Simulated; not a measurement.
# GaBGeH+ (triplet): one geometry, many settings

What do other methods and options give for GaBGeH+ (triplet) at this geometry, and how long do they take?

Computed with an electronic-structure code, Gaussian basis. Level: the settings change from run to run.

30 further runs of the same task are left out: 1 for a known fault of the program, 17 that didn't finish, 12 set aside as unsound or not needed. Runs told in other sessions of the task aren't counted.

### 1 The geometry

The geometry is a PBE0/def2-TZVP stationary point (not a proven minimum) of the parent state, kept for this charge and spin. No spin-orbit coupling is included. The filled d shell of Ge, Ga may be among the frozen orbitals whatever the setting's name suggests.

4 atoms, charge 1, spin multiplicity 3.

Atoms are counted from 1 here; the program's logs count them from 0.

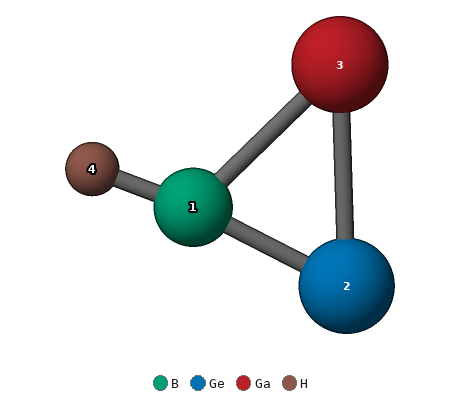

The structure; boron teal, germanium blue, gallium red, hydrogen brown; atoms are numbered from 1 in the order of the file.

As a file:

```xyz
4

B     0.00000    1.52722    0.29958
Ge    0.00000   -0.16238    1.17933
Ga    0.00000   -0.10578   -1.27324
H     0.00000    2.63825   -0.13051
```

### 2 CCSD(T) on ROHF/cc-pVDZ

in.yaml reads:

```yaml
crystal:
  periodic: [false, false, false]
  atoms:
    - {symbol: B, position_ang: [0.000000, 1.527222, 0.299579]}
    - {symbol: Ge, position_ang: [0.000000, -0.162376, 1.179334]}
    - {symbol: Ga, position_ang: [0.000000, -0.105776, -1.273239]}
    - {symbol: H, position_ang: [0.000000, 2.638250, -0.130505]}
basis:
  gaussian: {orbitals: cc-pVDZ}
total_charge: 1
magnetization: {spin_polarized: false, initial_magnetization: 2}
correlation: {method: ccsd_t, electrons: outside_noble_gas}
scf: {lower_state_search: off}
```

Launch:

```console
$ dft run in.yaml --threads 1 --pin off --events-out ev --progress --plain --max-ram 2393MiB
```

Output:

```text
Functional definition: HF
  name "HF"
  cite "Fock, Z. Phys. 61, 126 (1930) doi:10.1007/BF01340294"
  parent pbe
  exchange = exact_x
  correlation = 0
these checks for a lower state are left out or cut short: stability, starts, cluster_reference, orbital_swaps, neighbouring_geometries, increment
830 factors; integrals over basis functions are off by at most 5.5e-4 eV
mean field evaluation 1: about -109482.9440 eV, gradient 1.7e1 eV
mean field evaluation 2: about -109482.9487 eV, gradient 1.7e1 eV
mean field evaluation 4: about -109484.6889 eV, gradient 1.9e0 eV
mean field evaluation 8: about -109484.7524 eV, gradient 1.9e-1 eV
mean field -109484.75523248 eV, -4023.4905433613 hartree, gradient 5.0e-6 eV, S^2 2.000000; 0 other end points of the search recorded, 0 dependent functions left out
29 core orbitals not correlated: weight in the atoms' cores, before any rotation towards them, 0.998 or more for the frozen orbitals, at most 0.002 for the correlated occupied ones
reference -109484.75523248 eV, -4023.4905433613 hartree; 6, 4 occupied and 38, 40 virtual orbitals, 830 factors
second order -4.68608988 eV of doubles, -0.08212590 eV of singles
cycle   1  -5.33519023 eV  change   -5.6e-1 eV  update   8.1e-2
cycle   2  -5.58700971 eV  change   -2.5e-1 eV  update   3.2e-2
cycle   3  -5.62996434 eV  change   -4.3e-2 eV  update   1.5e-2
cycle   4  -5.63307667 eV  change   -3.1e-3 eV  update   7.6e-3
cycle   5  -5.63455418 eV  change   -1.5e-3 eV  update   3.9e-3
cycle   6  -5.63475073 eV  change   -2.0e-4 eV  update   1.9e-3
cycle   7  -5.63563463 eV  change   -8.8e-4 eV  update   9.6e-4
cycle   8  -5.63562765 eV  change    7.0e-6 eV  update   3.9e-4
cycle   9  -5.63557270 eV  change    5.5e-5 eV  update   1.9e-4
cycle  10  -5.63559174 eV  change   -1.9e-5 eV  update   1.2e-4
cycle  11  -5.63560319 eV  change   -1.1e-5 eV  update   8.0e-5
cycle  12  -5.63561120 eV  change   -8.0e-6 eV  update   4.6e-5
cycle  13  -5.63558401 eV  change    2.7e-5 eV  update   2.2e-5
cycle  14  -5.63558383 eV  change    1.8e-7 eV  update   9.8e-6
perturbative correction -0.27726555 eV, -0.0101893210 hartree
Total energy: -109490.66808186 eV, -4023.7078365680 hartree
Checks for a lower state left out: stability, starts, cluster_reference, orbital_swaps, neighbouring_geometries, increment
```

Run time: 3 s. Hardware: 1 thread of Intel Xeon at 2.60GHz, shared host.

From the report: correlation -5.9128 eV; T1 0.029; largest double amplitude 0.07.

### 3 CISD/cc-pVDZ

Changes to in.yaml since step 2:

```diff
@@ -11,3 +11,3 @@
 magnetization: {spin_polarized: false, initial_magnetization: 2}
-correlation: {method: ccsd_t, electrons: outside_noble_gas}
+correlation: {active_space: {ras: {orbitals: [4, 2, 38], electrons: 10, max_holes: 2, max_particles: 2}, fixed_orbitals: true}}
 scf: {lower_state_search: off}
```

Same command.

Output:

```text
Functional definition: HF
  name "HF"
  cite "Fock, Z. Phys. 61, 126 (1930) doi:10.1007/BF01340294"
  parent pbe
  exchange = exact_x
  correlation = 0
these checks for a lower state are left out or cut short: stability, starts, cluster_reference, orbital_swaps, neighbouring_geometries, increment
830 factors; integrals over basis functions are off by at most 5.5e-4 eV
mean field evaluation 1: about -109482.9440 eV, gradient 1.7e1 eV
mean field evaluation 2: about -109482.9487 eV, gradient 1.7e1 eV
mean field evaluation 4: about -109484.6889 eV, gradient 1.9e0 eV
mean field evaluation 8: about -109484.7524 eV, gradient 1.9e-1 eV
mean field -109484.75523248 eV, -4023.4905433613 hartree, gradient 5.0e-6 eV, S^2 2.000000; 0 other end points of the search recorded, 0 dependent functions left out
reference -109484.75523248 eV, -4023.4905433613 hartree; 35, 33 occupied and 38, 40 virtual orbitals, 830 factors
state -109489.91572146 eV, -4023.6801878332 hartree
Total energy: -109489.91572146 eV, -4023.6801878332 hartree
Checks for a lower state left out: stability, starts, cluster_reference, orbital_swaps, neighbouring_geometries, increment
```

It took 4.3 s on 1 thread of Intel Xeon at 2.60GHz, shared host.

From the report: 105,806 determinants.

### 4 CCSD/cc-pVDZ

in.yaml reads:

```yaml
crystal:
  periodic: [false, false, false]
  atoms:
    - {symbol: B, position_ang: [0.000000, 1.527222, 0.299579]}
    - {symbol: Ge, position_ang: [0.000000, -0.162376, 1.179334]}
    - {symbol: Ga, position_ang: [0.000000, -0.105776, -1.273239]}
    - {symbol: H, position_ang: [0.000000, 2.638250, -0.130505]}
basis:
  gaussian: {orbitals: cc-pVDZ, fitting: {mean_field: def2-universal-jkfit}, point_charges: [{charge: 1.00, position_ang: [4.238, -0.474, 0.158]}]}
total_charge: 1
magnetization: {spin_polarized: true, initial_magnetization: 2}
hamiltonian: {xc: {name: PBE}}
correlation: {method: ccsd, electrons: outside_noble_gas}
scf: {lower_state_search: off}
```

The command is unchanged.

Output:

```text
Functional definition: PBE
  name "PBE"
  cite "Perdew, Burke & Ernzerhof, Phys. Rev. Lett. 77, 3865 (1996) doi:10.1103/PhysRevLett.77.3865"
  parent pbe
  parameter kappa = 0.804
  parameter beta = 0.06672455060314922
  exchange = pbe_x(kappa = kappa, mu = beta*pi^2/3)
  correlation = pbe_c(beta = beta)
these checks for a lower state are left out or cut short: stability, starts, cluster_reference, orbital_swaps, neighbouring_geometries, increment
625 factors; integrals over basis functions are off by at most 2.3e-1 eV
mean field evaluation 1: about -109543.4859 eV, gradient 4.0e1 eV
mean field evaluation 2: about -109543.4858 eV, gradient 4.0e1 eV
mean field evaluation 4: about -109554.5888 eV, gradient 1.3e1 eV
mean field evaluation 8: about -109556.6272 eV, gradient 2.8e-1 eV
mean field evaluation 16: about -109556.6269 eV, gradient 2.9e-4 eV
mean field -109556.62692547 eV, -4026.1317793621 hartree, gradient 9.0e-6 eV, S^2 2.004468; 0 other end points of the search recorded, 0 dependent functions left out
29 core orbitals not correlated: weight in the atoms' cores, before any rotation towards them, 0.998 or more for the frozen orbitals, at most 0.002 for the correlated occupied ones
reference -109480.77626838 eV, -4023.3443191276 hartree; 6, 4 occupied and 38, 40 virtual orbitals, 625 factors
second order -4.92523537 eV of doubles, -0.32820119 eV of singles
cycle   1  -5.65928494 eV  change   -4.1e-1 eV  update   7.9e-2
cycle   2  -5.87433799 eV  change   -2.2e-1 eV  update   2.6e-2
cycle   3  -5.92402417 eV  change   -5.0e-2 eV  update   1.1e-2
cycle   4  -5.92533473 eV  change   -1.3e-3 eV  update   3.2e-3
cycle   5  -5.92535975 eV  change   -2.5e-5 eV  update   1.3e-3
cycle   6  -5.92489115 eV  change    4.7e-4 eV  update   6.3e-4
cycle   7  -5.92493560 eV  change   -4.4e-5 eV  update   2.8e-4
cycle   8  -5.92494305 eV  change   -7.4e-6 eV  update   1.4e-4
cycle   9  -5.92489995 eV  change    4.3e-5 eV  update   8.7e-5
cycle  10  -5.92490414 eV  change   -4.2e-6 eV  update   5.7e-5
cycle  11  -5.92491073 eV  change   -6.6e-6 eV  update   3.3e-5
cycle  12  -5.92491582 eV  change   -5.1e-6 eV  update   1.5e-5
cycle  13  -5.92490995 eV  change    5.9e-6 eV  update   7.7e-6
Total energy: -109486.70117834 eV, -4023.5620555523 hartree
Checks for a lower state left out: stability, starts, cluster_reference, orbital_swaps, neighbouring_geometries, increment
```

Wall time 2.2 s (1 thread of Intel Xeon at 2.60GHz, shared host).

From the report: ⟨S²⟩ of the determinant 2.004 (pure triplet: 2.00); correlation -5.9249 eV; T1 0.026; largest double amplitude 0.07. The orbitals are Kohn-Sham ones, so correlation energy and T1 don't compare with those on Hartree-Fock orbitals.

### 5 CCSD(T)/cc-pVDZ

in.yaml reads:

```yaml
crystal:
  periodic: [false, false, false]
  atoms:
    - {symbol: B, position_ang: [0.000000, 1.527222, 0.299579]}
    - {symbol: Ge, position_ang: [0.000000, -0.162376, 1.179334]}
    - {symbol: Ga, position_ang: [0.000000, -0.105776, -1.273239]}
    - {symbol: H, position_ang: [0.000000, 2.638250, -0.130505]}
basis:
  gaussian: {orbitals: cc-pVDZ}
total_charge: 1
magnetization: {spin_polarized: true, initial_magnetization: 2}
hamiltonian: {xc: {name: B3LYP}}
correlation: {method: ccsd_t, electrons: outside_noble_gas}
```

The command is unchanged.

Output:

```text
Functional definition: B3LYP
  name "B3LYP"
  cite "Stephens, Devlin, Chabalowski & Frisch, J. Phys. Chem. 98, 11623 (1994) doi:10.1021/j100096a001"
  cite "Becke, Phys. Rev. A 38, 3098 (1988) doi:10.1103/PhysRevA.38.3098"
  cite "Lee, Yang & Parr, Phys. Rev. B 37, 785 (1988) doi:10.1103/PhysRevB.37.785"
  cite "Vosko, Wilk & Nusair, Can. J. Phys. 58, 1200 (1980) doi:10.1139/p80-159"
  parameter a0 = 0.2
  parameter ax = 0.72
  parameter ac = 0.81
  exchange = (1 - a0 - ax)*slater_x + ax*b88_x + a0*exact_x
  correlation = (1 - ac)*vwn_rpa_c + ac*lyp_c
830 factors; integrals over basis functions are off by at most 5.5e-4 eV
mean field evaluation 1: about -109570.6342 eV, gradient 3.3e1 eV
mean field evaluation 2: about -109570.6730 eV, gradient 3.3e1 eV
mean field evaluation 4: about -109579.3447 eV, gradient 7.0e0 eV
mean field evaluation 8: about -109579.8970 eV, gradient 5.5e-1 eV
mean field evaluation 16: about -109579.9101 eV, gradient 1.6e-3 eV
mean field evaluation 32: about -109578.9982 eV, gradient 4.2e0 eV
mean field evaluation 64: about -109576.5356 eV, gradient 3.3e0 eV
mean field -109579.91006139 eV, -4026.9874188254 hartree, gradient 9.0e-7 eV, S^2 2.005485; 3 other end points of the search recorded, 0 dependent functions left out
29 core orbitals not correlated: weight in the atoms' cores, before any rotation towards them, 0.998 or more for the frozen orbitals, at most 0.002 for the correlated occupied ones
reference -109484.17957791 eV, -4023.4693884460 hartree; 6, 4 occupied and 38, 40 virtual orbitals, 830 factors
second order -4.86076753 eV of doubles, -0.24409980 eV of singles
cycle   1  -5.55837694 eV  change   -4.6e-1 eV  update   8.0e-2
cycle   2  -5.77707633 eV  change   -2.2e-1 eV  update   2.6e-2
cycle   3  -5.82130298 eV  change   -4.4e-2 eV  update   1.1e-2
cycle   4  -5.82206101 eV  change   -7.6e-4 eV  update   3.6e-3
cycle   5  -5.82174329 eV  change    3.2e-4 eV  update   1.6e-3
cycle   6  -5.82113257 eV  change    6.1e-4 eV  update   7.9e-4
cycle   7  -5.82116682 eV  change   -3.4e-5 eV  update   3.4e-4
cycle   8  -5.82118513 eV  change   -1.8e-5 eV  update   1.5e-4
cycle   9  -5.82114592 eV  change    3.9e-5 eV  update   9.2e-5
cycle  10  -5.82116075 eV  change   -1.5e-5 eV  update   5.8e-5
cycle  11  -5.82116841 eV  change   -7.7e-6 eV  update   3.4e-5
cycle  12  -5.82117221 eV  change   -3.8e-6 eV  update   1.6e-5
cycle  13  -5.82116255 eV  change    9.7e-6 eV  update   7.8e-6
perturbative correction -0.28200200 eV, -0.0103633824 hartree
Total energy: -109490.28274246 eV, -4023.6936756062 hartree
```

Wall time 10 s (1 thread of Intel Xeon at 2.60GHz, shared host); peak memory 0.35 GiB.

From the report: ⟨S²⟩ of the determinant 2.005 (pure triplet: 2.00); correlation -6.1032 eV; T1 0.023; largest double amplitude 0.07. The orbitals are Kohn-Sham ones, so correlation energy and T1 don't compare with those on Hartree-Fock orbitals.

### 6 MP2 on ROHF/cc-pVDZ

Changes to in.yaml since step 5:

```diff
@@ -10,4 +10,4 @@
 total_charge: 1
-magnetization: {spin_polarized: true, initial_magnetization: 2}
-hamiltonian: {xc: {name: B3LYP}}
-correlation: {method: ccsd_t, electrons: outside_noble_gas}
+magnetization: {spin_polarized: false, initial_magnetization: 2}
+correlation: {method: mp2, electrons: outside_noble_gas}
+scf: {lower_state_search: full}
```

The command is unchanged.

Output:

```text
Functional definition: HF
  name "HF"
  cite "Fock, Z. Phys. 61, 126 (1930) doi:10.1007/BF01340294"
  parent pbe
  exchange = exact_x
  correlation = 0
830 factors; integrals over basis functions are off by at most 5.5e-4 eV
mean field evaluation 1: about -109482.9440 eV, gradient 1.7e1 eV
mean field evaluation 2: about -109482.9487 eV, gradient 1.7e1 eV
mean field evaluation 4: about -109484.6889 eV, gradient 1.9e0 eV
mean field evaluation 8: about -109484.7524 eV, gradient 1.9e-1 eV
mean field evaluation 16: about -109484.7486 eV, gradient 6.8e-1 eV
mean field evaluation 32: about -109374.2464 eV, gradient 3.8e2 eV
mean field evaluation 64: about -109484.6401 eV, gradient 2.2e0 eV
mean field evaluation 96: about -109484.7552 eV, gradient 1.8e-2 eV
mean field evaluation 128: about -109484.7552 eV, gradient 2.7e-6 eV
mean field -109484.75523248 eV, -4023.4905433613 hartree, gradient 5.0e-6 eV, S^2 2.000000; 8 other end points of the search recorded, 0 dependent functions left out
mean field evaluation 160: about -109484.1951 eV, gradient 6.1e0 eV
29 core orbitals not correlated: weight in the atoms' cores, before any rotation towards them, 0.998 or more for the frozen orbitals, at most 0.002 for the correlated occupied ones
reference -109484.75523248 eV, -4023.4905433613 hartree; 6, 4 occupied and 38, 40 virtual orbitals, 830 factors
second order -4.68608988 eV of doubles, -0.08212590 eV of singles
Total energy: -109489.52344827 eV, -4023.6657720594 hartree
```

It took 14 s on 1 thread of Intel Xeon at 2.60GHz, shared host.

[end of part 1 of 2]
